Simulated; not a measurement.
# Second-order optical response of RbS3F (model structure)

Aim: the second-order susceptibility of RbS3F (model structure), which has no centre of inversion. The cell was made here by substitution or stacking, whether or not such a phase is known. It was built so: All Cl replaced by F and O replaced by S in the R3m structure of RbClO3.

Method: DFT, PBE, plane-wave PAW, default files, scalar-relativistic, independent-particle optical response without local fields.

### Step 1. The starting structure

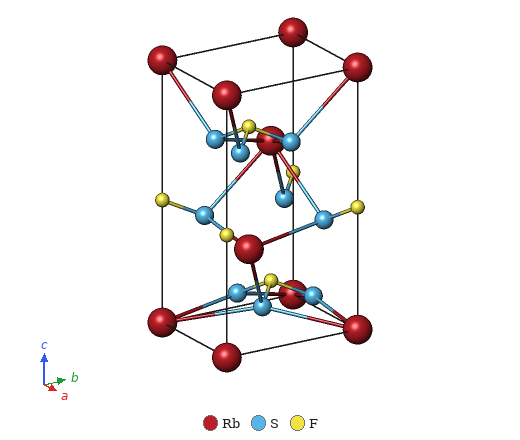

Start, viewed slightly off an axis; rubidium red, sulfur blue, fluorine yellow. This picture shows the conventional cell, with its axes. Bonds to atoms that aren't drawn are left out. Some periodic images of atoms are drawn too.

### Step 2. Relaxation

Spectra hang on bond lengths, so the cell is first brought to its minimum.

This step: DFT, PBE, plane-wave PAW, default files, scalar-relativistic, relaxation.

Contents of input.yaml:

```yaml
crystal:
  lattice:
    - [3.42557846, 1.97775865, 3.06382718]
    - [-3.42557846, 1.97775865, 3.06382718]
    - [0.0, -3.95551729, 3.06382718]
  atoms:
    - { symbol: Rb, position: [0.0, 0.0, 0.0] }
    - { symbol: S, position: [0.1389, 0.5277, 0.5277] }
    - { symbol: S, position: [0.5277, 0.5277, 0.1389] }
    - { symbol: S, position: [0.5277, 0.1389, 0.5277] }
    - { symbol: F, position: [0.4668, 0.4668, 0.4668] }
kpoints:
  mp_grid: { grid: [5, 5, 5] }
scf:
  occupations: { method: fermi_dirac, width: 0.05 }
hamiltonian:
  xc: pbe
  pseudopotentials: { kind: paw }
output:
  forces: true
  stress: true
relax:
  f_tol: 0.02
  max_steps: 50
  cell: {}
```

Command:

```
$ dft run input.yaml --threads 2 --pin off --max-ram 5120MiB --backend cpu --events-out ev --progress --plain --runs-dir out
```

Numbers of over 12 decimals in the logs are rounded to 6 here.

The program printed:

```text
Engine: dft, aarch64-unknown-linux-gnu
Pseudopotentials: kind: paw
Pseudopotential: Rb, paw, valence charge 9, recommended cutoff 420 eV (normal), Rb.paw
Pseudopotential: S, paw, valence charge 6, recommended cutoff 420 eV (normal), S.paw
Pseudopotential: F, paw, valence charge 7, recommended cutoff 420 eV (normal), F.paw
Functional definition: PBE
  parameter kappa = 0.804
[...]
cell:  # Å, volume = 129.9670 Å³
    - [3.415105, 1.971712, 3.216876]
    - [-3.415105, 1.971712, 3.216876]
    - [0, -3.943424, 3.216876]
  atoms:
    - { symbol: Rb, position: [0.104458, 0.104458, 0.104458] }
    - { symbol: S, position: [-0.063621, 0.625356, 0.625356] }
    - { symbol: S, position: [0.625356, 0.625356, -0.063621] }
    - { symbol: S, position: [0.625356, -0.063621, 0.625356] }
    - { symbol: F, position: [0.369552, 0.369552, 0.369552] }
[key lines of the parts left out:]
SCF converged after 5 iterations
Free energy (F): -6782.077188 eV
Fermi energy:    3.733405 eV
P = ⅓ Tr σ = 0.0012 GPa (0.012 kbar)
```

It took 42 s on 2 threads of Arm Neoverse V2, shared host; peak memory 0.35 GiB.

The steps of the relaxation:

```
step  energy less that of the first step (eV)  largest force component (eV/Å)  pressure (GPa)  volume (Å³)
   1                                   0.0000                          7.0669           15.06       124.54
   2                                  -1.6769                          4.4684            9.38       123.69
   3                                  -3.1262                          1.8514            3.06       122.37
   4                                  -3.6306                          1.0608            2.00       112.42
   5                                  -4.1606                          0.9514            0.38       107.13
   6                                  -4.9362                          1.5058            0.25       101.93
   7                                  -6.3822                          2.3615            2.87        95.57
   8                                  -7.6282                          0.4707           10.25        94.16
   9                                  -8.0460                          0.6210            4.44       102.42
  10                                  -8.2489                          0.8535            4.52       110.30
  11                                  -8.3972                          0.2534            0.69       121.49
  12                                  -8.4173                          0.0827            0.30       125.58
  13                                  -8.4212                          0.0116            0.09       127.92
  14                                  -8.4211                          0.0032            0.01       128.59
 15*                                  -8.4257                          0.0030            0.09       128.59
  16                                  -8.4255                          0.0038            0.02       129.52
  17                                  -8.4253                          0.0007            0.00       129.97
 18*                                  -8.4262                          0.0007            0.00       129.97
```

Relaxation steps marked * repeat the geometry before them on a plane-wave basis chosen anew for their cell, so energy and pressure can jump there.

Forces are held to the 6 operations that the run works with; a distortion that breaks them can't arise in this run.

```
conventional cell, symmetrised  before  after  change
                         a (Å)   6.851  6.830  -0.3 %
                         b (Å)   6.851  6.830  -0.3 %
                         c (Å)   9.191  9.651  +5.0 %
              volume (Å³/atom)   24.91  25.99  +4.4 %
```

The atoms that moved most (Å, as changes of fractional coordinates times the final cell):

```
atom      dx      dy      dz  length
  S4   1.025  -0.592  -0.023   1.184
  S2  -1.025  -0.592  -0.023   1.184
  S3   0.000   1.184  -0.023   1.184
 Rb1   0.000   0.000   1.008   1.008
  F5   0.000   0.000  -0.939   0.939
```

The relaxed structure:

```xyz
5
Lattice="3.4151 1.9717 3.2169 -3.4151 1.9717 3.2169 0.0000 -3.9434 3.2169" Properties=species:S:1:pos:R:3 pbc="T T T"
Rb    0.0000    0.0000    1.0081
S    -2.3529   -1.3585    3.8187
S     0.0000    2.7169    3.8187
S     2.3529   -1.3585    3.8187
F     0.0000    0.0000    3.5664
```

The relaxation ends with a largest force component of 7.5e-4 eV/Å and a pressure of 0.00 GPa.

### Step 3. Ground state and bands

First the ground state: is it a metal or has it a gap?

This step: DFT, PBE, plane-wave PAW, default files, scalar-relativistic, ground state.

Contents of input.yaml:

```yaml
crystal:
  lattice:
    - [3.4151052075, 1.9717119126, 3.2168762148]
    - [-3.4151052075, 1.9717119126, 3.2168762148]
    - [0.0, -3.94342382, 3.216876218]
  atoms:
    - { symbol: Rb, position: [0.1044577181, 0.1044577181, 0.1044577181] }
    - { symbol: S, position: [-0.0636207984, 0.6253555855, 0.6253555855] }
    - { symbol: S, position: [0.6253555855, 0.6253555855, -0.0636207984] }
    - { symbol: S, position: [0.6253555855, -0.0636207984, 0.6253555855] }
    - { symbol: F, position: [0.3695519093, 0.3695519093, 0.3695519093] }
kpoints:
  mp_grid: { grid: [5, 5, 5] }
  band_path:
    path:
      - [[0.0, 0.0, 0.0], [0.5, 0.0, 0.0], [0.5, 0.41712008, -0.41712008]]
      - [[0.58287992, 0.5, 0.41712008], [0.5, 0.5, 0.5], [0.0, 0.0, 0.0], [0.45856004, 0.0, -0.45856004]]
      - [[0.54143996, 0.45856004, 0.0], [0.5, 0.5, 0.0], [0.54143996, 0.54143996, 0.41712008], [0.5, 0.5, 0.5]]
      - [[0.5, 0.0, 0.0], [0.58287992, 0.45856004, 0.45856004]]
    npoints: 7
scf:
  occupations: { method: fermi_dirac, width: 0.05 }
  n_extra_bands: 9
hamiltonian:
  xc: pbe
  pseudopotentials: { kind: paw }
output:
  forces: true
  stress: true
  populations: true
  write_bands: true
```

The program printed:

```text
[...]
Crystal: 5 atoms, lattice volume = 129.967 Å³
Basis set: ecut = 420 eV, 2603 PW (Γ), exchange–correlation on 72×72×72 points (8 copies of the dense FFT grid, shifted against one another)
Bands: 26, of which v1, the nominal top of the filled ones, is band 17 counted from 1 (16 counted from 0)
[...]
k-points: 19 of 125 (time reversal used)
[...]
SCF 1 converged in 8 iterations: F = -6782.077188 eV  dr2 = 2.65e-9
[...]
SCF converged after 8 iterations
Free energy (F): -6782.077188 eV
[...]
Fermi energy:    3.733420 eV
[...]
```

Elapsed: 8.5 s, on 2 threads; peak memory 0.4 GiB; 16 s of CPU time.

Numbers from this step:

| Property | Result |
| --- | --- |
| free energy | -6782.0772 eV |
| Fermi energy | 3.733 eV |
| gap by band count | 1.279 eV |
| electrons | 34 |
| symmetry operations | 6 |
| pressure | 0.001186 GPa |
| volume | 130.0 Å³ |
| gap on the path | 1.196 eV |
| least direct gap on the path | 1.401 eV |

There is a gap, 1.20 eV on the path. The cell is left with a pressure of 0.0 GPa after its relaxation.

### Step 4. Spectrum

With the density converged, the vertical transitions are summed over the zone.

This step: DFT, PBE, plane-wave PAW, default files, scalar-relativistic, independent-particle optical response without local fields.

input.yaml, the sections that differ from step 3:

```yaml
kpoints:
  mp_grid: { grid: [5, 5, 5] }
scf:
  occupations: { method: fixed }
output:
  optics:
    e_range: [0, 40]
    de: 0.05
    sigma: 0.2
    nscf_kmesh: { grid: [5, 5, 5] }
    bands: auto
# crystal, hamiltonian: as in step 3
```

The program printed:

```text
[...]
Crystal: 5 atoms, lattice volume = 129.967 Å³
Basis set: ecut = 420 eV, 2603 PW (Γ)
Bands: 22, of which v1, the nominal top of the filled ones, is band 17 counted from 1 (16 counted from 0)
Symmetry: 6 space group operations
[...]
k-points: 19 of 125 (time reversal used)
[...]
SCF iter   1: F=—  HF=-6782.084253 eV  |F-HF|=—  |Δ(HF+E_count)|=         —  Δρ=4.84e-3  dr2=2.45e-2  ethr=1.77e-3  ⟨swp⟩=5.0  Hψ=1863  notcnv=0  defer=50
[...]
SCF iter  10: F=-6782.077283 eV  HF=-6782.077283 eV  |F-HF|=1.82e-12  |Δ(HF+E_count)|=  1.20e-10  Δρ=6.28e-8  dr2=7.89e-12  ethr=1.00e-12  ⟨swp⟩=9.1  Hψ=1984  notcnv=0
SCF 1 converged in 10 iterations: F = -6782.077283 eV  dr2 = 7.89e-12
[...]
NSCF: frozen V_eff on 19 k-points
[...]
output.optics: what the bands over the 88 summed would add to eps1, eps2 and the energy-loss function is held between a lower and an upper bound (7 Lanczos steps). eps1, eps2 and their loss function (loss_summed_bands) are given on every row as the summed bands alone make them. Along an axis, on a row where the two bounds hold the loss function to about 1 % of the greater of itself and 0.5 % of |1/eps|, its cell (loss_completed) is given, with the completed eps1 and eps2 that it is formed of (a cell that is left empty reads nan in the table and null in the record). The two bounds hold it so along every axis on 532 of the 661 rows up to 33.000 eV; [rest of the remark cut]
SCF converged after 10 iterations
Free energy (F): -6782.077283 eV
[...]
Internal energy: -6782.077283 eV  (E = F + TS)
E sigma→0 (E₀):  -6782.077283 eV
Fermi energy:    3.086615 eV
[...]
--- Band table (eV; the first three rows and the last of 19) ---
  k-point 0: bands = [... 13 lower, 1.6039, 1.6039, 2.3099, 2.3099, 4.4768, 6.2245, 6.2245, 7.7774, ... 1 higher]
  k-point 1: bands = [... 13 lower, 1.5567, 1.6163, 2.2525, 2.5280, 4.4459, 5.8269, 6.2491, 8.2500, ... 1 higher]
  k-point 2: bands = [... 13 lower, 1.5161, 1.6457, 2.1677, 2.8850, 4.3652, 5.3920, 6.2959, 8.8560, ... 1 higher]
  k-point 18: bands = [... 13 lower, 1.5923, 1.6533, 3.0047, 3.0409, 4.7971, 5.7920, 6.0780, 8.8548, ... 1 higher]
```

The job ended after 49 s (2 threads; peak memory 0.77 GiB; 97 s of CPU time).

Read-outs, printed or worked out from the files:

| Property | Result |
| --- | --- |
| electronic dielectric constant ε∞, mean over x, y and z (by symmetry where fewer were run) | 4.573 |
| absorption onset, first axis (α over 10⁴ cm⁻¹, or the direct gap if that lies higher) | 1.541 eV |
| main peak of Im epsilon, first axis | 5.572 eV |
| centre of weight of the strongest loss peak in the window | 21.01 eV |
| photocurrent from vertical transitions in a film 500 nm thick on a perfect mirror (two passes), AM1.5G, no front reflection, all carriers collected | 24.57 mA/cm² |
| least direct gap on the mesh | 1.431 eV |
| bands summed | 88 |
| spectra valid up to | 33.01 eV |
| program's estimate of the k-sum error in Im epsilon | 0.1 % |
| electrons in the f-sum | 26.21 |

The Im ε has structure finer than the step of the table below, so its rows give means over 1 eV, whole bins alone (the curve runs from 0 to 26.5 eV). Peaks (eV: height): E ∥ x or y 3.0: 3.10, 4.1: 7.56, 5.6: 10.2, 7.8: 7.86, 9.9: 3.14, 16.6: 1.74; E ∥ z 1.5: 1.12, 7.4: 3.82, 8.2: 2.83, 10.5: 3.81, 11.6: 2.77, 14.3: 2.22, 16.6: 1.85.

Im ε against photon energy; means over each step:

```
photon energy (eV)  E ∥ x or y   E ∥ z
                 1      0.0467   0.197
                 2       0.355   0.560
                 3        1.99   0.646
                 4        5.46   0.441
                 5        3.84  0.0647
                 6        4.27   0.640
                 7        5.77    3.16
                 8        6.22    2.71
                 9        1.89    1.87
                10        2.83    3.24
                11        2.20    2.60
                12       0.964    2.31
                13       0.826    2.04
                14       0.399    2.02
                15       0.362    1.49
                16       0.949    1.38
                17        1.18    1.43
                18        1.39    1.02
                19       0.960   0.982
                20       0.712    1.07
                21       0.356   0.679
                22       0.321   0.466
                23       0.340   0.344
                24       0.267   0.306
                25       0.188   0.247
                26       0.222   0.210
```

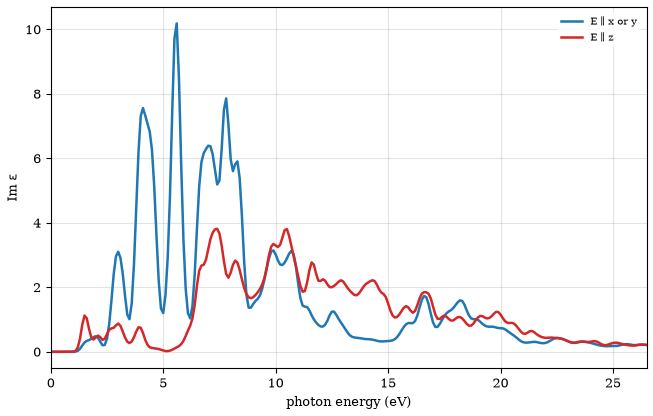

Im ε, plotted against photon energy.

### Step 5. Second-order susceptibility

The static χ(2) follows from first-order wave functions by the 2n+1 theorem, local fields included.

This step: DFT, PBE, plane-wave PAW, default files, scalar-relativistic, static second-order response by perturbation theory.

input.yaml, as its differences from that of step 4:

```diff
@@ -18,8 +18,3 @@
   pseudopotentials: { kind: paw }
-output:
-  optics:
-    e_range: [0, 40]
-    de: 0.05
-    sigma: 0.2
-    nscf_kmesh: { grid: [5, 5, 5] }
-    bands: auto
+dielectric:
+  raman: true
```

The program printed:

```text
[...]
Crystal: 5 atoms, lattice volume = 129.967 Å³
Basis set: ecut = 420 eV, 2603 PW (Γ), exchange–correlation on 72×72×72 points (8 copies of the dense FFT grid, shifted against one another)
Bands: 22, of which v1, the nominal top of the filled ones, is band 17 counted from 1 (16 counted from 0)
[...]
k-points: 39 of 125 (irreducible under 2 space group operations, time reversal used)
[...]
SCF 1 converged in 10 iterations: F = -6782.077187 eV  dr2 = 7.51e-12
[...]
DFPT response loops at Γ: preconditioner auto → Resta (q_TF=auto, 2.182 Å⁻¹)  ε∞=6.9 (no band partly filled); β = 1.00, the filter's whole step (`scf.mixing.beta` (0.50) is not read by the response loops at its default; to damp them type it under 1.00, their step now; it binds the ground state too); Broyden in place of MSR1
[...]
Bands: 18, of which v1, the nominal top of the filled ones, is band 17 counted from 1 (16 counted from 0)
k-points: 28 of 216 (time reversal used)
[...]
SCF 1 converged in 6 iterations: F = -6782.070596 eV  dr2 = 6.01e-11
[...]
SCF converged after 10 iterations
Free energy (F): -6782.077187 eV
[...]
Fermi energy:    3.086579 eV
[...]
ε∞ (high-frequency dielectric tensor):
[...]
solved inside a basis spanned on kpoints, on 6×6×6 k-points: ε∞ is read to err by 1.1e-2, Z* by 1.1e-2 e (field_mesh: kpoints solves on kpoints); Z* is corrected for what the basis lacks
[...]
```

It took 3.3 min on 2 threads; peak memory 0.98 GiB.

Read-outs, printed or worked out from the files:

```
largest chi(2) component at low energy : 71.23 pm/V
```

Static second-order susceptibility; symmetry ties some of these components together. Chi2, by row:

```
component  χ(2) (pm/V)  d (pm/V)
      xxy        71.23     35.62
      xxz        17.74      8.87
      yyy       -71.23    -35.62
      yyz        17.74      8.87
      zzz        62.37     31.19
```

### Step 6. Results

```json
{
  "gap on the path": "1.20 eV",
  "least direct gap on the path": "1.40 eV",
  "electronic dielectric constant ε∞, mean over x, y and z (by symmetry where fewer were run) (independent particles)": "4.57",
  "absorption onset, first axis (α over 10⁴ cm⁻¹, or the direct gap if that lies higher)": "1.54 eV",
  "main peak of Im epsilon, first axis": "5.57 eV",
  "centre of weight of the strongest loss peak in the window, first axis": "21.0 eV",
  "photocurrent from vertical transitions in a film 500 nm thick on a perfect mirror (two passes), AM1.5G, no front reflection, all carriers collected": "24.6 mA/cm²",
  "largest chi(2) component at low energy (second-order susceptibility)": "71.2 pm/V"
}
```

The largest component at low energy is 71.2 pm/V. In the base spectrum excitons and phonon-assisted transitions are missing, and so are local fields; PBE gaps are as a rule too small, which pulls the onset down and ε∞ up. In the base run ε includes the program's bounded estimate of what the bands above those summed add.

[Logs are printed without paths, hosts, clocks, repeated set-up lines and the standing remarks that a program may print on its own settings, such as how far it seeks lower states.]

[Hosts, paths, dates, database ids (printed as entryN), source tags and the programs' standing remarks are cut or masked in the printed files.]
